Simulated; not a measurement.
## Single-point calculation of SiH₅SeF

System: SiH₅SeF.
Method: RKS PBE-D4/def2-SVP.

The geometry is a complex of two molecules. The geometry comes from this level: PBE0-D4/def2-TZVP.

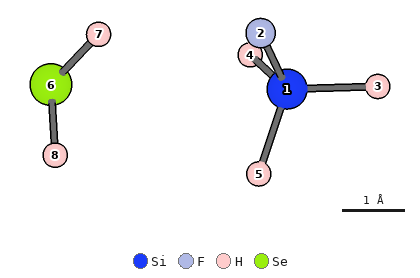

Fig. 1: The input geometry (ball-and-stick view, seen at a tilt; atoms are numbered from 1 in the order of the input). Bond lengths as drawn: F–Si 1.60 Å, H–Se 1.47 Å and H–Si 1.48 Å.

Input file:
```yaml
crystal:
  periodic: [false, false, false]
  atoms:
    - {symbol: Si, position_ang: [-0.036359, 0.067330, -1.405212]}
    - {symbol: F, position_ang: [0.733404, 1.208030, -0.579938]}
    - {symbol: H, position_ang: [0.267139, 0.285868, -2.840681]}
    - {symbol: H, position_ang: [-1.489536, 0.199733, -1.158365]}
    - {symbol: H, position_ang: [0.465260, -1.255319, -0.968978]}
    - {symbol: Se, position_ang: [-0.651087, -0.259831, 2.415049]}
    - {symbol: H, position_ang: [0.179824, 0.871820, 1.989991]}
    - {symbol: H, position_ang: [0.531253, -1.117731, 2.548234]}
basis:
  gaussian: {orbitals: def2-SVP}
hamiltonian: {xc: pbe, dispersion: d4}
```

Launch command:
```bash
dft run in.yaml --threads 4 --pin off --events-out ev --progress --plain --max-ram 9574MiB
```

Log:
```
Functional definition: PBE
  name "PBE"
  cite "Perdew, Burke & Ernzerhof, Phys. Rev. Lett. 77, 3865 (1996) doi:10.1103/PhysRevLett.77.3865"
  parent pbe
  parameter kappa = 0.804
  parameter beta = 0.06672455060314922
  exchange = pbe_x(kappa = kappa, mu = beta*pi^2/3)
  correlation = pbe_c(beta = beta)
980 factors; their error is unknown
mean field evaluation 1: about -75995.3978 eV, gradient 3.1e1 eV
mean field evaluation 2: about -75992.3888 eV, gradient 5.6e1 eV
mean field evaluation 4: about -75997.1063 eV, gradient 7.2e-1 eV
mean field evaluation 8: about -75996.9713 eV, gradient 3.2e-2 eV
mean field -75996.97131089 eV, -2792.8371830781 hartree, gradient 8.0e-5 eV, S^2 0.000000; 0 other end points of the search recorded, 0 dependent functions left out
reference -75996.97134486 eV, -2792.8371843262 hartree; 31, 31 occupied and 58, 58 virtual orbitals, 980 factors
Total energy: -75997.09155335 eV, -2792.8416019067 hartree
```

Summary:

```json
{"quantity": "outcome", "value": "converged"}
{"quantity": "total energy", "value": "−75997.0916 eV"}
{"quantity": "mean-field energy", "value": "−75996.9713 eV"}
{"quantity": "dispersion energy", "value": "−0.1202 eV"}
{"quantity": "SCF solution under orbital rotations", "value": "stable"}
{"quantity": "hardware", "value": "4 threads of Intel Xeon, 15 GiB of memory available, shared host"}
{"quantity": "peak memory", "value": "0.46 GiB"}
```

Timing: the PBE-D4/def2-SVP run behind this (8 atoms in its input) needed 0.35 s of wall time on 4 threads of Intel Xeon Platinum 8488C. The machine was shared, so the time is rough. The program was a development build.
